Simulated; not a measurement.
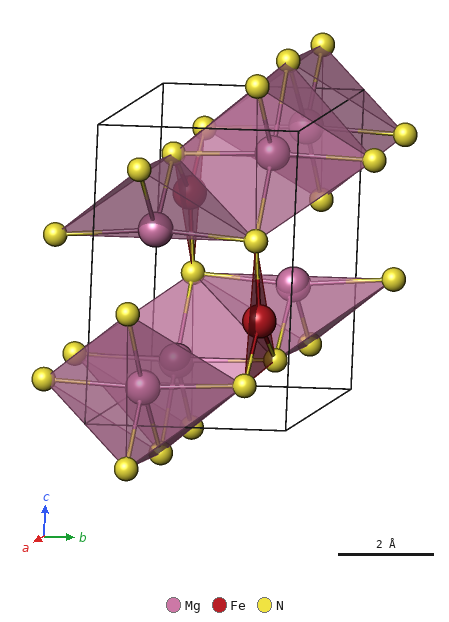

Fig. 1: The structure as given in the input (polyhedral view of the cell of the calculation, seen slightly off an axis; polyhedra are completed across the faces of the cell).

**Run report: Mg$_{3}$FeN$_{3}$, field-gradient calculation (part 1 of 2)**

The run: field-gradient calculation of Mg$_{3}$FeN$_{3}$ (14 atoms in the cell). Method and program: DFT, PBE, plane-wave PAW, default files, scalar-relativistic, spin-polarised.

The structure derives from a Materials Project entry. It belongs to a series of runs on one base structure; here: denser k-mesh and wider smearing, since the run found no gap. Figures and captions count atoms from 1; the log counts them from 0 in places.

**Input file**
```yaml
crystal:
  lattice:
    - [6.133363192, 0.0, 0.0]
    - [0.0, 4.336438, 0.0]
    - [-1.215450731, 0.0, 6.1993453178]
  atoms:
    - { symbol: Mg, position: [0.39537, 0.25, 0.133284] }
    - { symbol: Mg, position: [0.905346, 0.25, 0.114969] }
    - { symbol: Mg, position: [0.811216, 0.25, 0.628999] }
    - { symbol: Mg, position: [0.60463, 0.75, 0.866716] }
    - { symbol: Mg, position: [0.094654, 0.75, 0.885031] }
    - { symbol: Mg, position: [0.188784, 0.75, 0.371001] }
    - { symbol: Fe, position: [0.698041, 0.75, 0.317897], spin: 5.0 }
    - { symbol: Fe, position: [0.301959, 0.25, 0.682103], spin: 5.0 }
    - { symbol: "N", position: [0.420221, 0.75, 0.149435] }
    - { symbol: "N", position: [0.888629, 0.75, 0.129052] }
    - { symbol: "N", position: [0.806656, 0.75, 0.600872] }
    - { symbol: "N", position: [0.579779, 0.25, 0.850565] }
    - { symbol: "N", position: [0.111371, 0.25, 0.870948] }
    - { symbol: "N", position: [0.193344, 0.25, 0.399128] }
magnetization:
  spin_polarized: true
kpoints:
  mp_grid: { grid: [6, 8, 6] }
scf:
  occupations: { method: fermi_dirac, width: 0.05 }
hamiltonian:
  xc: pbe
  pseudopotentials: { kind: paw }
output:
  forces: true
  stress: true
  populations: true
  efg:
    quadrupole_moments_barn: { Mg: 0.1994, Fe: 0.16, "N": 0.02044 }
    contact_densities: true
```

Run as:
```bash
dft run input.yaml --threads 1 --pin off --max-ram 3072MiB --backend cpu --events-out ev --progress --plain --runs-dir out
```

**The program's output**
```
Warning: where an SCF of this run starts from atoms to list the orders of its open shells, Fe (sites 6, 7, from 0) starts with 4.00 μB on its 3d shell, in the place of the 5.00 μB that the deck gives it: its open shells can hold no more by Hund's first rule. To start from spheres of the given moment, type scf.initial_density.shell_occupations: []
Engine: dft, aarch64-unknown-linux-gnu
Pseudopotentials: kind: paw
Pseudopotential: Mg, paw, valence charge 10, recommended cutoff 420 eV (normal), Mg.paw
Pseudopotential: Fe, paw, valence charge 16, recommended cutoff 420 eV (normal), Fe.paw
Pseudopotential: N, paw, valence charge 5, recommended cutoff 420 eV (normal), N.paw
Functional definition: PBE
  parameter kappa = 0.804
  parameter beta = 0.06672455060314922
  exchange = pbe_x(kappa = kappa, mu = beta*pi^2/3)
  correlation = pbe_c(beta = beta)
Crystal: 14 atoms, lattice volume = 164.884 Å³
Basis set: ecut = 420 eV, 3225 PW (Γ), exchange–correlation on 90×60×90 points (8 copies of the dense FFT grid, shifted against one another)
Bands: 80, of which v1, the nominal top of the filled ones, is band 61 counted from 1 (60 counted from 0)
Symmetry: 4 space group operations
Space group: P21/m (ITA 11), of the structure as read, at distance tolerance 5.5e-5 Å
Magnetic group: BNS 11.50 (UNI 57), of the structure as read, at distance tolerance 5.5e-5 Å
k-points: 100 of 288
Non-local potential: Mg, projectors of the file, l = 0: 3, l = 1: 2, l = 2: 1
Non-local potential: Fe, projectors of the file, l = 0: 3, l = 1: 2, l = 2: 3, l = 3: 1
Non-local potential: N, projectors of the file, l = 0: 2, l = 1: 2, l = 2: 1
PAW form: soft (Blöchl's): semilocal exchange-correlation on the pseudo side does not see the compensation charge
PAW one-centre angular grid: Mg, 110 points (default); XC on 64 Gauss nodes
PAW one-centre angular grid: Fe, 590 points (default); XC on 64 Gauss nodes
PAW one-centre angular grid: N, 110 points (default); XC on 64 Gauss nodes
Initial density: superposition of atomic densities (chi_scale 0.1, normalization cell, long waves kept (reshape's long-wave potential 0.05 eV rms))
Starting moments: Σ|m| = 10 μB on 2 of 14 sites
Initial wavefunctions: pseudopotential atomic-orbital guess
Functional: x = pbe(κ = 0.804, μ = 0.2195149727645171), c = pbe(β = 0.06672455060314922)
SCF iter   1: F=—  HF=-22819.533684 eV  |F-HF|=—  |Δ(HF+E_count)|=         —  Δρ=8.48e-2 (↑8.48e-2 ↓4.19e-2)  dr2=2.53e1  dr2_m=1.90e0  M=6.436 μB ∫|m|=6.934 μB  β_m=0.30  ethr=3.10e-3  ⟨swp⟩=6.1  Hψ=56590  notcnv=0  defer=90
Mixer restart at iter 1: flushing history
preconditioner: auto → Kerker (q_TF=auto, 2.595 Å⁻¹)  [metal: Δε(μ)=0.009 eV  Ē_g=10.977 eV  σ=0.050 eV  W_gap=0.04  n_scr=54 (ndim 8)  ℏωp=22.0 eV  f_vac=0.000  D(μ)=2.69/eV (n_scr^D=10)]
spin=Collinear: Kerker preconditioning applied to the charge; magnetization (m = ρ↑ − ρ↓) channel mixes plain (no charge-response kernel on spin).
SCF iter   2: F=—  HF=-22814.607836 eV  |F-HF|=—  |Δ(HF+E_count)|=    4.93e0  Δρ=4.50e-2 (↑4.50e-2 ↓3.41e-2)  dr2=5.81e0  dr2_m=1.38e0  M=6.053 μB ∫|m|=6.613 μB  β_m=0.42  ethr=3.10e-3  ⟨swp⟩=2.6  Hψ=31266  notcnv=0  defer=1956
SCF iter   3: F=—  HF=-22814.070528 eV  |F-HF|=—  |Δ(HF+E_count)|=   5.37e-1  Δρ=2.52e-2 (↑2.06e-2 ↓2.52e-2)  dr2=1.29e0  dr2_m=5.51e-1  M=5.996 μB ∫|m|=6.488 μB  β_m=0.63  ethr=3.10e-3  ⟨swp⟩=2.8  Hψ=23691  notcnv=0  defer=1956
SCF iter   4: F=—  HF=-22814.722592 eV  |F-HF|=—  |Δ(HF+E_count)|=   6.52e-1  Δρ=1.56e-2 (↑3.89e-3 ↓1.56e-2)  dr2=7.47e-1  dr2_m=8.00e-2  M=5.898 μB ∫|m|=6.336 μB  β_m=0.78  ethr=1.06e-3  ⟨swp⟩=2.3  Hψ=23710  notcnv=0  defer=1919
SCF iter   5: F=—  HF=-22814.648266 eV  |F-HF|=—  |Δ(HF+E_count)|=   7.43e-2  Δρ=4.50e-3 (↑4.50e-3 ↓3.36e-3)  dr2=6.71e-2  dr2_m=1.26e-3  M=5.854 μB ∫|m|=6.292 μB  β_m=0.80  ethr=6.12e-4  ⟨swp⟩=2.3  Hψ=23010  notcnv=0  defer=1960
SCF iter   6: F=—  HF=-22814.663183 eV  |F-HF|=—  |Δ(HF+E_count)|=         —  Δρ=4.50e-3 (↑1.97e-3 ↓4.50e-3)  dr2=5.58e-2  dr2_m=3.37e-3  M=5.870 μB ∫|m|=6.314 μB  β_m=0.80  ethr=5.50e-5  ⟨swp⟩=2.3  Hψ=23649  notcnv=0  defer=1869
Mixer restart at iter 6: flushing history
SCF iter   7: F=—  HF=-22814.686224 eV  |F-HF|=—  |Δ(HF+E_count)|=   2.30e-2  Δρ=2.86e-3 (↑2.86e-3 ↓8.39e-4)  dr2=1.29e-2  dr2_m=3.34e-3  M=5.890 μB ∫|m|=6.341 μB  β_m=0.75  ethr=4.58e-5  ⟨swp⟩=2.0  Hψ=30131  notcnv=0  defer=1869
SCF iter   8: F=—  HF=-22814.680720 eV  |F-HF|=—  |Δ(HF+E_count)|=   5.50e-3  Δρ=2.09e-3 (↑9.31e-4 ↓2.09e-3)  dr2=1.88e-2  dr2_m=6.02e-4  M=5.896 μB ∫|m|=6.348 μB  β_m=0.76  ethr=1.06e-5  ⟨swp⟩=2.1  Hψ=31114  notcnv=0  defer=1809
SCF iter   9: F=—  HF=-22814.678409 eV  |F-HF|=—  |Δ(HF+E_count)|=   2.31e-3  Δρ=8.33e-4 (↑6.27e-4 ↓8.33e-4)  dr2=3.01e-3  dr2_m=3.88e-5  M=5.903 μB ∫|m|=6.359 μB  β_m=0.88  ethr=1.06e-5  ⟨swp⟩=2.0  Hψ=30318  notcnv=0  defer=1812
SCF iter  10: F=—  HF=-22814.679066 eV  |F-HF|=—  |Δ(HF+E_count)|=   6.57e-4  Δρ=2.77e-4 (↑2.08e-4 ↓2.77e-4)  dr2=7.46e-4  dr2_m=4.53e-6  M=5.897 μB ∫|m|=6.353 μB  β_m=0.94  ethr=2.47e-6  ⟨swp⟩=2.0  Hψ=20660  notcnv=0  defer=1802
SCF iter  11: F=—  HF=-22814.679014 eV  |F-HF|=—  |Δ(HF+E_count)|=   5.20e-5  Δρ=9.74e-5 (↑9.74e-5 ↓7.39e-5)  dr2=7.55e-5  dr2_m=6.81e-7  M=5.894 μB ∫|m|=6.350 μB  β_m=0.93  ethr=6.12e-7  ⟨swp⟩=2.0  Hψ=20619  notcnv=0  defer=1802
SCF iter  12: F=—  HF=-22814.679272 eV  |F-HF|=—  |Δ(HF+E_count)|=   2.58e-4  Δρ=3.03e-5 (↑3.03e-5 ↓1.67e-5)  dr2=4.64e-6  dr2_m=1.50e-7  M=5.894 μB ∫|m|=6.350 μB  β_m=0.93  ethr=6.19e-8  ⟨swp⟩=2.1  Hψ=23676  notcnv=0  defer=1802
SCF iter  13: F=—  HF=-22814.679271 eV  |F-HF|=—  |Δ(HF+E_count)|=   9.42e-7  Δρ=7.37e-6 (↑6.02e-6 ↓7.37e-6)  dr2=4.70e-7  dr2_m=8.93e-9  M=5.893 μB ∫|m|=6.350 μB  β_m=0.96  ethr=3.80e-9  ⟨swp⟩=2.0  Hψ=25347  notcnv=0  defer=1802
SCF iter  14: F=—  HF=-22814.679271 eV  |F-HF|=—  |Δ(HF+E_count)|=   3.20e-8  Δρ=2.78e-6 (↑2.78e-6 ↓2.75e-6)  dr2=1.03e-7  dr2_m=2.05e-9  M=5.893 μB ∫|m|=6.349 μB  β_m=0.98  ethr=3.86e-10  ⟨swp⟩=2.0  Hψ=27413  notcnv=0  defer=1802
SCF iter  15: F=-22814.679271 eV  HF=-22814.679271 eV  |F-HF|=2.12e-8  |Δ(HF+E_count)|=   1.42e-8  Δρ=2.53e-6 (↑1.61e-6 ↓2.53e-6)  dr2=2.86e-8  dr2_m=1.08e-9  M=5.893 μB ∫|m|=6.349 μB  ethr=8.20e-11  ⟨swp⟩=9.7  Hψ=67504  notcnv=0
SCF 1 converged in 15 iterations: F = -22814.679271 eV  dr2 = 2.86e-8
  greatest PAW one-centre occupation: 1.001 electrons in one spin orbital (limit 2), on the Fe atom at site 7 (counted from 0), in its partial waves of l = 1
```

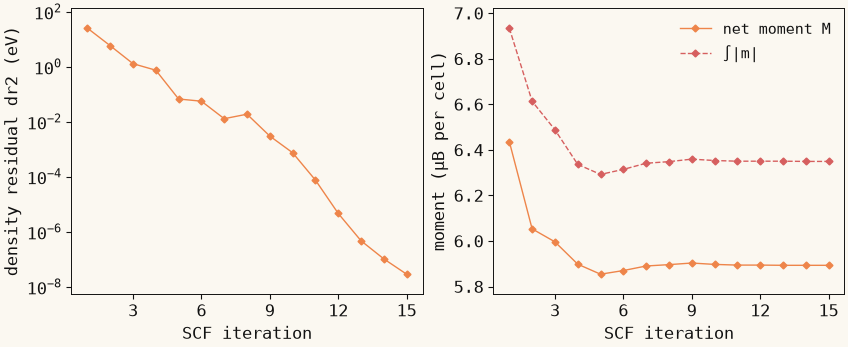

Fig. 2: Convergence of the self-consistent field: density residual dr2 and magnetic moment against the SCF iteration. The residual falls almost steadily, with no more than small rises. The net moment goes from 6.4 to 5.9 μB per cell.

```
WARN: an SCF from antiferromagnetic starting moments (0.00, 0.00, 0.00, 0.00, 0.00, 0.00, -5.00, 5.00, 0.00, 0.00, 0.00, 0.00, 0.00, 0.00 Bohr magnetons, atom by atom) was not made, by what the run has read of turns of its moments that order reads lower: the deck asks for what bars it, or types moments that do (magnetization.spin_polarized, in the input reference, names some of the keys), or the run goes by scf.lower_state_search: light, the default, which as a rule tries one only behind a close that has lost an order of both signs, or on which an open d or half-filled 4f shell of a PAW file has lost a moment that was set nearer to Hund's than to what is left; or, under a Hubbard U, one that names an f shell that the input leaves bare beside given moments, or a larger moment for a shell of low spin that is given one. standard, with a start from the atoms, tries one behind each close (in a relaxation, ahead of its steps or at their end). To set out from that order, type those moments (crystal.atoms[].spin; where shells were raised to Hund's moment, beside crystal.symmetry.detect: false) under scf.lower_state_search: light. The bands of the close that named these starting moments, or of the one ahead of a search that led to it (under cold or Methfessel-Paxton smearing those of the Gaussian ahead of it) read a cost of -45.83 meV for the turn to them, carried on from a small turn (-45.83 by the pairs of d shells alone)
SCF converged after 15 iterations
Magnetization: 5.8932 μB (63.9466 up, 58.0534 down)
Absolute magnetization: 6.3563 μB (∫|ρ↑−ρ↓|, with the PAW one-centre terms)
Spin contamination: 0.1050 ħ² per cell (⟨S²⟩ above its minimum at these occupations)
Per-site moments (μB) at R_I (Å): [(0.007983300598413236, 0.8914060675920614), (0.010137304424914246, 0.8964419427522163), (0.007460805659432058, 0.888803192769627), (0.007983300598412721, 0.8914060675920614), (0.010137304424913998, 0.8964419427522166), (0.007460805659431779, 0.8888031927696274), (2.049266908061465, 0.735738750439091), (2.0492669080614645, 0.735738750439091), (0.1470675025377108, 0.7536813260202739), (0.11855795639250195, 0.7523250267473741), (0.0942108786192622, 0.735738750439091), (0.14706750253771073, 0.7536813260202739), (0.11855795639250194, 0.7523250267473742), (0.09421087861926195, 0.735738750439091)]
Free energy (F): -22814.679271 eV
Harris-Foulkes:  -22814.679271 eV  (|F-HF|=2.12e-8)
Internal energy: -22814.658597 eV  (E = F + TS)
E sigma→0 (E₀):  -22814.668934 eV
Entropy (-TS):   -0.020674 eV (-1.477 meV/atom)
Fermi energy:    9.760968 eV
--- Per-component energies (eV) ---
  E_band       = -2556.851040
  E_kinetic    = 1939.165531
  E_local      = -15650.202302  (includes V_loc(G=0)·N_el)
  E_nonlocal   = 1276.527718
  E_hartree    = 5867.289447
  E_xc         = -774.592975
  E_vxc        = -991.985691  (∫ρ·V_xc dr)
  E_paw        = -5241.874593  (= ΣΔE_a)
  E_vpaw       = -864.948458  (= ΣTr[D̂ρ^β])
  E_aug_tail   = 0.002046  (compensation charges beyond the density's cutoff)
  E_ewald      = -10230.973469
  E_smearing   = -0.020674  (= −TS)
  E_closure    = -0.000000  (closes the sum)
  Σ components = -22814.679271   (vs F -22814.679271, Δ=0.00e0)
--- Forces (eV/Å), atoms counted from 1 ---
  atom   1  Mg     0.00373937     0.00000000    -0.06017676
  atom   2  Mg    -0.00687923     0.00000000     0.04026059
  atom   3  Mg     0.02220213     0.00000000     0.03450369
  atom   4  Mg    -0.00373937     0.00000000     0.06017676
  atom   5  Mg     0.00687923     0.00000000    -0.04026059
  atom   6  Mg    -0.02220213     0.00000000    -0.03450369
  atom   7  Fe    -0.05054866     0.00000000     0.05531646
  atom   8  Fe     0.05054866     0.00000000    -0.05531646
  atom   9  N      0.11036079     0.00000000     0.05818501
  atom  10  N     -0.11031333     0.00000000     0.08758553
  atom  11  N      0.00915358     0.00000000    -0.14829972
  atom  12  N     -0.11036079     0.00000000    -0.05818501
  atom  13  N      0.11031333     0.00000000    -0.08758553
  atom  14  N     -0.00915358     0.00000000     0.14829972
  max |Σ_I F_I| component: 2.78e-17 eV/Å
--- Stress (GPa, compression-positive) ---
       -0.305528       0.000000       0.131763
        0.000000       0.254686       0.000000
        0.131763       0.000000      -0.514827
  P = ⅓ Tr σ = -0.1886 GPa (-1.886 kbar)
```

Run time: the run behind this (14 atoms in its input) took 12 min (wall time) on one thread of Arm Neoverse N1, with a peak memory of 1.7 GiB. The host was shared, and the program was a development build.
